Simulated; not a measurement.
## Phonon calculation of MgTe

The run: phonon calculation of MgTe (P6₃mc, 4 atoms in the cell). Method and program: DFT, r2SCAN, PAW with the program's default frozen-core files, scalar-relativistic; harmonic phonons by finite displacements, no spin polarisation.

The structure derives from an entry of the Crystallography Open Database. It belongs to a series of runs on one base structure; here: zone-centre phonons by PAW under 2 GPa.

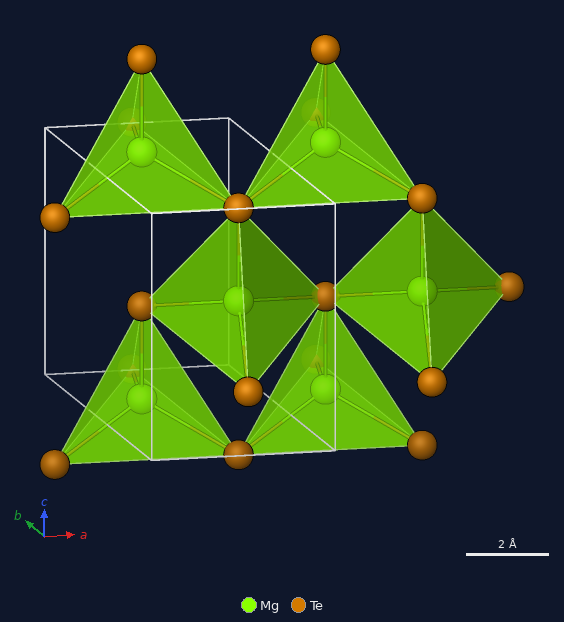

*The input geometry (polyhedral view of the cell of the calculation, repeated 2 × 1 × 1, seen at an oblique angle; polyhedra are completed across the faces of the cell).*

## The input
```yaml
crystal:
  lattice:
    - [4.50382500574, 0.0, 0.0]
    - [-2.25191250287, 3.90042686917, 0.0]
    - [0.0, 0.0, 7.33622057038]
  atoms:
    - { symbol: Mg, position: [0.333333333333, 0.666666666667, 0.004419220641] }
    - { symbol: Mg, position: [0.666666666667, 0.333333333333, 0.504419220641] }
    - { symbol: Te, position: [0.333333333333, 0.666666666667, 0.380580779359] }
    - { symbol: Te, position: [0.666666666667, 0.333333333333, 0.880580779359] }
kpoints:
  mp_grid: { grid: [6, 6, 4] }
scf:
  occupations: { method: fixed }
hamiltonian:
  xc: r2scan
  pseudopotentials: { kind: paw }
phonons:
  supercell: [1, 1, 1]
```

Machine: 1 thread of Arm Neoverse V2, 128 GiB of memory available, shared host.

Launched with:
```bash
dft run input.yaml --threads 1 --pin off --max-ram 3072MiB --backend cpu --events-out ev --progress --plain --runs-dir out
```

## Output
```
Engine: dft, aarch64-unknown-linux-gnu
Pseudopotentials: kind: paw
Pseudopotential: Mg, paw, valence charge 10, recommended cutoff 500 eV (meta_gga), Mg.paw
Pseudopotential: Te, paw, valence charge 16, recommended cutoff 500 eV (meta_gga), Te.paw
Functional definition: r2SCAN
  parameter k0 = 0.174
  parameter k1 = 0.065
  parameter a1 = 4.9479
  exchange = r2scan_x(k0 = k0, k1 = k1, a1 = a1)
  correlation = r2scan_c
Crystal: 4 atoms, lattice volume = 128.874 Å³
Basis set: ecut = 500 eV, 3297 PW (Γ), exchange–correlation on 180×180×270 points (125 copies of the dense FFT grid, shifted against one another)
Bands: 32, of which v1, the nominal top of the filled ones, is band 26 counted from 1 (25 counted from 0)
Symmetry: 12 space group operations
k-points: 21 of 144 (time reversal used)
Non-local potential: Mg, projectors of the file, l = 0: 3, l = 1: 2, l = 2: 1
Non-local potential: Te, projectors of the file, l = 0: 2, l = 1: 2, l = 2: 2, l = 3: 2
PAW form: soft (Blöchl's): semilocal exchange-correlation on the pseudo side does not see the compensation charge
PAW frozen core: Mg, regenerated for the run's functional (the file was generated under x = pbe(κ = 0.804, μ = 0.2195149727645171), c = pbe(β = 0.06672455060314922))
PAW frozen core: Te, regenerated for the run's functional (the file was generated under x = pbe(κ = 0.804, μ = 0.2195149727645171), c = pbe(β = 0.06672455060314922))
PAW one-centre angular grid: Mg, 302 points (default); XC on 224 Gauss nodes
PAW one-centre angular grid: Te, 590 points (default); XC on 160 Gauss nodes
Initial density: superposition of atomic densities (neutral atoms: chi_scale 0, normalization atom), corrected by the library's trained network
Initial wavefunctions: pseudopotential atomic-orbital guess
Functional: x = r2scan, c = r2scan; τ floored in thin density (d = 2e-4 eV/Å³)
SCF iter   1: F=—  HF=-17846.616628 eV  |F-HF|=—  |Δ(HF+E_count)|=         —  Δρ=4.64e-3  dr2=1.21e-2  dr2_τ=3.89e-3  ethr=1.77e-3  ⟨swp⟩=5.0  Hψ=2412  notcnv=0  defer=79
preconditioner: auto → Resta (q_TF=auto, 2.345 Å⁻¹)  ε∞=3.0  [insulator: Δε(μ)=3.336 eV  Ē_g=9.369 eV  n_scr=22 (ndim 8)  ℏωp=13.1 eV  f_vac=0.096  ε∞_Penn≈3.0]
SCF iter   2: F=—  HF=-17846.664170 eV  |F-HF|=—  |Δ(HF+E_count)|=   4.75e-2  Δρ=2.11e-3  dr2=5.19e-3  dr2_τ=8.56e-5  ethr=2.34e-5  ⟨swp⟩=3.0  Hψ=1476  notcnv=0  defer=82
SCF iter   3: F=—  HF=-17846.664999 eV  |F-HF|=—  |Δ(HF+E_count)|=   8.29e-4  Δρ=5.98e-4  dr2=6.58e-4  dr2_τ=1.40e-5  ethr=9.97e-6  ⟨swp⟩=3.0  Hψ=1227  notcnv=0  defer=82
SCF iter   4: F=—  HF=-17846.665066 eV  |F-HF|=—  |Δ(HF+E_count)|=   6.68e-5  Δρ=9.87e-5  dr2=1.77e-5  dr2_τ=1.61e-7  ethr=1.27e-6  ⟨swp⟩=2.0  Hψ=832  notcnv=0  defer=82
SCF iter   5: F=—  HF=-17846.665073 eV  |F-HF|=—  |Δ(HF+E_count)|=   7.16e-6  Δρ=1.57e-5  dr2=2.94e-7  dr2_τ=1.20e-8  ethr=3.41e-8  ⟨swp⟩=2.0  Hψ=805  notcnv=0  defer=40
SCF iter   6: F=—  HF=-17846.665075 eV  |F-HF|=—  |Δ(HF+E_count)|=   1.94e-6  Δρ=2.94e-6  dr2=1.87e-8  dr2_τ=2.27e-10  ethr=5.65e-10  ⟨swp⟩=2.0  Hψ=1001  notcnv=0  defer=37
SCF iter   7: F=—  HF=-17846.665075 eV  |F-HF|=—  |Δ(HF+E_count)|=   1.57e-8  Δρ=4.80e-7  dr2=3.92e-10  dr2_τ=7.81e-12  ethr=3.59e-11  ⟨swp⟩=2.4  Hψ=927  notcnv=0  defer=37
SCF iter   8: F=-17846.665075 eV  HF=-17846.665075 eV  |F-HF|=1.09e-11  |Δ(HF+E_count)|=  4.62e-10  Δρ=1.53e-7  dr2=3.63e-11  dr2_τ=9.01e-13  ethr=1.00e-12  ⟨swp⟩=12.1  Hψ=4040  notcnv=0
SCF 1 converged in 8 iterations: F = -17846.665075 eV  dr2 = 3.63e-11
  greatest PAW one-centre occupation: 1.000 electrons in one spin orbital (limit 2), on the Mg atom at site 1 (counted from 0), in its partial waves of l = 0
Initial density: handed on by an earlier stage of this run
Initial wavefunctions: those handed on with the density
iter 1 solved again at ethr=1.00e-12 eV; its pass at ethr=3.10e-3 eV (dr2=3.58e-11 eV) is discarded
SCF iter   1: F=—  HF=-17846.665075 eV  |F-HF|=—  |Δ(HF+E_count)|=         —  Δρ=1.53e-7  dr2=3.63e-11  dr2_τ=9.02e-13  ethr=1.00e-12  ⟨swp⟩=2.0  Hψ=2531  notcnv=0
preconditioner: auto → Resta (q_TF=auto, 2.345 Å⁻¹)  ε∞=3.0  [insulator: Δε(μ)=3.403 eV  Ē_g=9.357 eV  n_scr=22 (ndim 8)  ℏωp=13.1 eV  f_vac=0.095  ε∞_Penn≈3.0]
SCF iter   2: F=-17846.665075 eV  HF=-17846.665075 eV  |F-HF|=1.82e-11  |Δ(HF+E_count)|=  7.28e-12  Δρ=7.24e-8  dr2=8.82e-12  dr2_τ=1.05e-13  ethr=1.00e-12  ⟨swp⟩=4.4  Hψ=2236  notcnv=0
SCF 2 converged in 2 iterations: F = -17846.665075 eV  dr2 = 8.82e-12
Symmetry: 2 space group operations
k-points: 47 of 144 (time reversal used)
iter 1 solved again at ethr=7.64e-9 eV; its pass at ethr=3.10e-3 eV (dr2=3.97e-6 eV) is discarded
SCF iter   1: F=—  HF=-17846.665059 eV  |F-HF|=—  |Δ(HF+E_count)|=         —  Δρ=3.32e-5  dr2=3.14e-6  dr2_τ=8.09e-8  ethr=7.64e-9  ⟨swp⟩=3.0  Hψ=6293  notcnv=0  defer=98
preconditioner: auto → Resta (q_TF=auto, 2.345 Å⁻¹)  ε∞=3.0  [insulator: Δε(μ)=3.404 eV  Ē_g=9.358 eV  n_scr=22 (ndim 8)  ℏωp=13.1 eV  f_vac=0.095  ε∞_Penn≈3.0]
SCF iter   2: F=—  HF=-17846.665059 eV  |F-HF|=—  |Δ(HF+E_count)|=   9.35e-9  Δρ=1.73e-5  dr2=6.39e-7  dr2_τ=1.13e-8  ethr=6.04e-9  ⟨swp⟩=2.0  Hψ=1701  notcnv=0  defer=97
SCF iter   3: F=—  HF=-17846.665059 eV  |F-HF|=—  |Δ(HF+E_count)|=   1.41e-7  Δρ=5.05e-6  dr2=4.80e-8  dr2_τ=7.29e-10  ethr=1.23e-9  ⟨swp⟩=2.0  Hψ=1790  notcnv=0  defer=96
SCF iter   4: F=—  HF=-17846.665059 eV  |F-HF|=—  |Δ(HF+E_count)|=   3.63e-8  Δρ=1.17e-6  dr2=2.91e-9  dr2_τ=8.70e-11  ethr=9.23e-11  ⟨swp⟩=2.2  Hψ=2425  notcnv=0  defer=98
SCF iter   5: F=—  HF=-17846.665059 eV  |F-HF|=—  |Δ(HF+E_count)|=   1.19e-9  Δρ=3.53e-7  dr2=2.30e-10  dr2_τ=9.28e-12  ethr=5.60e-12  ⟨swp⟩=2.0  Hψ=2131  notcnv=0  defer=98
SCF iter   6: F=—  HF=-17846.665059 eV  |F-HF|=—  |Δ(HF+E_count)|=  7.64e-11  Δρ=9.58e-8  dr2=1.12e-11  dr2_τ=3.95e-13  ethr=1.00e-12  ⟨swp⟩=2.0  Hψ=2132  notcnv=0  defer=98
SCF iter   7: F=-17846.665059 eV  HF=-17846.665059 eV  |F-HF|=3.64e-12  |Δ(HF+E_count)|=  3.64e-12  Δρ=2.03e-8  dr2=6.83e-13  dr2_τ=2.21e-14  ethr=1.00e-12  ⟨swp⟩=6.0  Hψ=6465  notcnv=0
SCF 3 converged in 7 iterations: F = -17846.665059 eV  dr2 = 6.83e-13
  greatest PAW one-centre occupation: 1.000 electrons in one spin orbital (limit 2), on the Mg atom at site 0 (counted from 0), in its partial waves of l = 0
iter 1 solved again at ethr=1.00e-12 eV; its pass at ethr=3.10e-3 eV (dr2=4.16e-10 eV) is discarded
SCF iter   1: F=—  HF=-17846.665059 eV  |F-HF|=—  |Δ(HF+E_count)|=         —  Δρ=1.23e-6  dr2=6.54e-10  dr2_τ=3.07e-9  ethr=1.00e-12  ⟨swp⟩=3.0  Hψ=6846  notcnv=0  defer=78
preconditioner: auto → Resta (q_TF=auto, 2.345 Å⁻¹)  ε∞=3.0  [insulator: Δε(μ)=3.402 eV  Ē_g=9.357 eV  n_scr=22 (ndim 8)  ℏωp=13.1 eV  f_vac=0.095  ε∞_Penn≈3.0]
SCF iter   2: F=—  HF=-17846.665059 eV  |F-HF|=—  |Δ(HF+E_count)|=   3.38e-9  Δρ=6.64e-7  dr2=2.10e-10  dr2_τ=1.60e-11  ethr=1.00e-12  ⟨swp⟩=2.0  Hψ=2645  notcnv=0  defer=78
SCF iter   3: F=—  HF=-17846.665059 eV  |F-HF|=—  |Δ(HF+E_count)|=  2.51e-10  Δρ=7.70e-8  dr2=1.22e-11  dr2_τ=1.59e-12  ethr=1.00e-12  ⟨swp⟩=2.0  Hψ=2571  notcnv=0  defer=78
SCF iter   4: F=-17846.665059 eV  HF=-17846.665059 eV  |F-HF|=7.28e-12  |Δ(HF+E_count)|=  3.64e-12  Δρ=3.43e-8  dr2=1.89e-12  dr2_τ=9.27e-14  ethr=1.00e-12  ⟨swp⟩=6.0  Hψ=6097  notcnv=0
SCF 4 converged in 4 iterations: F = -17846.665059 eV  dr2 = 1.89e-12
iter 1 solved again at ethr=8.90e-9 eV; its pass at ethr=3.10e-3 eV (dr2=4.63e-6 eV) is discarded
SCF iter   1: F=—  HF=-17846.665057 eV  |F-HF|=—  |Δ(HF+E_count)|=         —  Δρ=3.18e-5  dr2=1.75e-6  dr2_τ=7.11e-8  ethr=8.90e-9  ⟨swp⟩=3.8  Hψ=6914  notcnv=0  defer=134
preconditioner: auto → Resta (q_TF=auto, 2.345 Å⁻¹)  ε∞=3.0  [insulator: Δε(μ)=3.402 eV  Ē_g=9.358 eV  n_scr=22 (ndim 8)  ℏωp=13.1 eV  f_vac=0.095  ε∞_Penn≈3.0]
SCF iter   2: F=—  HF=-17846.665057 eV  |F-HF|=—  |Δ(HF+E_count)|=   5.34e-7  Δρ=1.76e-5  dr2=4.82e-7  dr2_τ=8.73e-9  ethr=3.37e-9  ⟨swp⟩=2.0  Hψ=1707  notcnv=0  defer=137
SCF iter   3: F=—  HF=-17846.665058 eV  |F-HF|=—  |Δ(HF+E_count)|=   2.38e-7  Δρ=3.54e-6  dr2=1.66e-8  dr2_τ=2.25e-10  ethr=9.28e-10  ⟨swp⟩=2.2  Hψ=2267  notcnv=0  defer=136
SCF iter   4: F=—  HF=-17846.665058 eV  |F-HF|=—  |Δ(HF+E_count)|=   2.12e-8  Δρ=1.17e-6  dr2=2.14e-9  dr2_τ=8.97e-11  ethr=3.20e-11  ⟨swp⟩=2.0  Hψ=2320  notcnv=0  defer=136
SCF iter   5: F=—  HF=-17846.665058 eV  |F-HF|=—  |Δ(HF+E_count)|=  2.15e-10  Δρ=3.14e-7  dr2=1.85e-10  dr2_τ=3.83e-12  ethr=4.11e-12  ⟨swp⟩=2.0  Hψ=2273  notcnv=0  defer=136
SCF iter   6: F=—  HF=-17846.665058 eV  |F-HF|=—  |Δ(HF+E_count)|=  1.24e-10  Δρ=8.83e-8  dr2=1.33e-11  dr2_τ=5.60e-13  ethr=1.00e-12  ⟨swp⟩=2.4  Hψ=1970  notcnv=0  defer=136
SCF iter   7: F=-17846.665058 eV  HF=-17846.665058 eV  |F-HF|=1.09e-11  |Δ(HF+E_count)|=  7.28e-12  Δρ=2.89e-8  dr2=1.11e-12  dr2_τ=4.16e-14  ethr=1.00e-12  ⟨swp⟩=6.0  Hψ=6567  notcnv=0
SCF 5 converged in 7 iterations: F = -17846.665058 eV  dr2 = 1.11e-12
iter 1 solved again at ethr=1.45e-12 eV; its pass at ethr=3.10e-3 eV (dr2=7.56e-10 eV) is discarded
SCF iter   1: F=—  HF=-17846.665058 eV  |F-HF|=—  |Δ(HF+E_count)|=         —  Δρ=7.90e-7  dr2=3.64e-10  dr2_τ=8.06e-9  ethr=1.45e-12  ⟨swp⟩=4.0  Hψ=6718  notcnv=0  defer=77
SCF iter   2: F=—  HF=-17846.665058 eV  |F-HF|=—  |Δ(HF+E_count)|=  5.09e-10  Δρ=4.21e-7  dr2=1.02e-10  dr2_τ=2.49e-12  ethr=1.00e-12  ⟨swp⟩=2.0  Hψ=1833  notcnv=0  defer=77
SCF iter   3: F=-17846.665058 eV  HF=-17846.665058 eV  |F-HF|=1.46e-11  |Δ(HF+E_count)|=  4.37e-11  Δρ=6.25e-8  dr2=5.62e-12  dr2_τ=8.38e-13  ethr=1.00e-12  ⟨swp⟩=6.0  Hψ=7400  notcnv=0
SCF 6 converged in 3 iterations: F = -17846.665058 eV  dr2 = 5.62e-12
SCF converged after 2 iterations
Free energy (F): -17846.665075 eV
Harris-Foulkes:  -17846.665075 eV  (|F-HF|=1.82e-11)
Internal energy: -17846.665075 eV  (E = F + TS)
E sigma→0 (E₀):  -17846.665075 eV
Fermi energy:    4.526162 eV
--- Per-component energies (eV) ---
  E_band       = -1367.579793
  E_kinetic    = 513.294036
  E_local      = -6528.065907  (includes V_loc(G=0)·N_el)
  E_nonlocal   = -427.684954
  E_hartree    = 3116.324293
  E_xc         = -285.818021
  E_vxc        = -303.248036  (∫ρ·V_xc dr)
  E_paw        = -9967.358037  (= ΣΔE_a)
  E_vpaw       = -873.151086  (= ΣTr[D̂ρ^β])
  E_aug_tail   = -0.000075  (compensation charges beyond the density's cutoff)
  E_vtau       = 18.627694  (kinetic-family band-sum trace: ∫τ·v_τ [+ j·A + Jᵃ·Aᵃ] dr)
  E_ewald      = -4267.873706
  E_core_change = 0.517295  (= ΣΔE_core)
  E_smearing   = -0.000000  (= −TS)
  E_closure    = -0.000000  (closes the sum)
  Σ components = -17846.665075   (vs F -17846.665075, Δ=0.00e0)
--- Forces (eV/Å), atoms counted from 1 ---
  atom   1  Mg     0.00000000    -0.00000000    -0.00000394
  atom   2  Mg    -0.00000000     0.00000000    -0.00000394
  atom   3  Te     0.00000000     0.00000000     0.00000228
  atom   4  Te     0.00000000    -0.00000000     0.00000228
  max |Σ_I F_I| component: 3.31e-6 eV/Å
--- Band table (eV; the first three rows and the last of 21) ---
  k-point 0: bands = ["-73.3530", "-73.3530", "-38.4541", "-38.4539", "-38.4528", "-38.4528", "-38.4528", "-38.4528", "-31.2993", "-31.2989", "-31.2982", "-31.2982", "-31.2981", "-31.2981", "-31.2859", "-31.2859", "-31.2853", "-31.2853", "-6.1763", "-5.4712", "1.0920", "4.0098", "4.0098", "4.5237", "4.5237", "4.5262", "7.9290", "8.2414", "10.4066", "10.4066", "10.8000", "11.4418"]
  k-point 1: bands = ["-73.3530", "-73.3530", "-38.4541", "-38.4540", "-38.4528", "-38.4528", "-38.4528", "-38.4528", "-31.2992", "-31.2990", "-31.2982", "-31.2982", "-31.2981", "-31.2981", "-31.2858", "-31.2858", "-31.2854", "-31.2854", "-6.0881", "-5.5932", "1.4692", "3.7490", "4.0786", "4.0786", "4.4412", "4.4412", "8.4078", "8.5951", "10.4278", "10.4278", "10.5840", "11.1186"]
  k-point 2: bands = ["-73.3530", "-73.3530", "-38.4540", "-38.4540", "-38.4528", "-38.4528", "-38.4528", "-38.4528", "-31.2991", "-31.2991", "-31.2981", "-31.2981", "-31.2981", "-31.2981", "-31.2856", "-31.2856", "-31.2856", "-31.2856", "-5.8570", "-5.8570", "2.4655", "2.4655", "4.2530", "4.2530", "4.2530", "4.2530", "8.7943", "8.7943", "10.6524", "10.6524", "10.6524", "10.6524"]
  k-point 20: bands = ["-73.3530", "-73.3530", "-38.4540", "-38.4540", "-38.4529", "-38.4529", "-38.4529", "-38.4529", "-31.2990", "-31.2990", "-31.2980", "-31.2980", "-31.2980", "-31.2980", "-31.2855", "-31.2855", "-31.2855", "-31.2855", "-5.2988", "-5.2988", "1.4603", "1.4603", "2.4388", "2.4388", "3.8642", "3.8642", "9.0479", "9.0479", "10.0984", "10.0984", "11.9718", "11.9718"]
--- Phonons: 4 displaced members + reference (amplitude 0.0025 Å, Σ member SCF iterations 21) ---
  symmetry images taken by strict's conditions (phonons.symmetry_images: auto; settled by no image being taken that strict refuses)
  ASR residual: 2.111e-3 → 0.000e0 eV/Å²; symmetrization residual: 2.028e-4 eV/Å²
  largest component of a force at the reference: 3.9e-6 eV/Å
  ASR residual per site (eV/Å²): 2.11e-3 2.11e-3 7.41e-4 7.41e-4
  Γ frequencies (cm⁻¹): 0.00 0.00 0.00 37.26 37.26 123.83 251.25 252.97 252.97 256.34 256.34 280.82
  density of states and harmonic sums: on the 16×16×9 q-mesh, interpolated from the force constants of a 1×1×1 supercell (no non-analytic term)
  largest difference from the sums on the solved wave vectors: F 4.72e-1 eV, S 7.31e-4 and C_V 2.58e-4 eV/K
  zero-point energy: 0.124290 eV/cell   skipped modes (ω ≤ 0): 3   left out of the sums: 1.09e-4 of the cell's modes: C_V's classical limit lies that fraction below 3 k_B per atom; for a crystal, a wire or a layer, F and S can be off by more, and a phonons.interpolated_qmesh denser along its periods is the remedy for the sampling
```

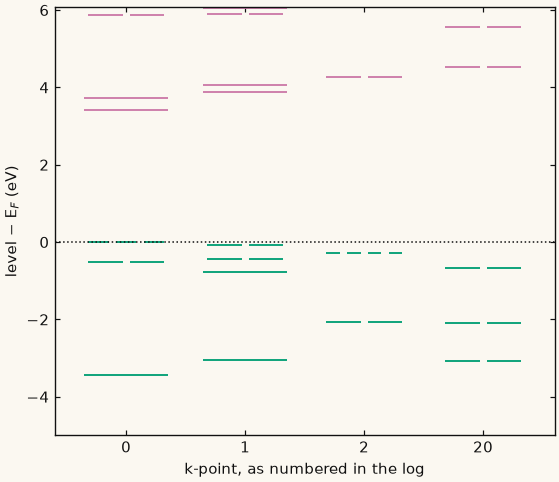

*Kohn–Sham levels near the Fermi level (dotted) at the few k-points that the log prints; levels within 0.02 eV of each other stand side by side.*

Among these points the highest filled and lowest empty levels are 3.40 eV apart, which is the gap on the mesh.

## Results in brief

| quantity | value |
| --- | --- |
| outcome | converged |
| space group (tolerance 0.01 Å) | P6₃mc (186) |
| electrons treated | 52 |
| free energy | −17846.6651 eV |
| Fermi energy | 4.526 eV |
| gap on the k-point mesh | 3.40 eV |
| largest force (length of the vector) | under 0.001 eV/Å |
| wall time | 2.3 min |
| peak memory | 0.97 GiB |
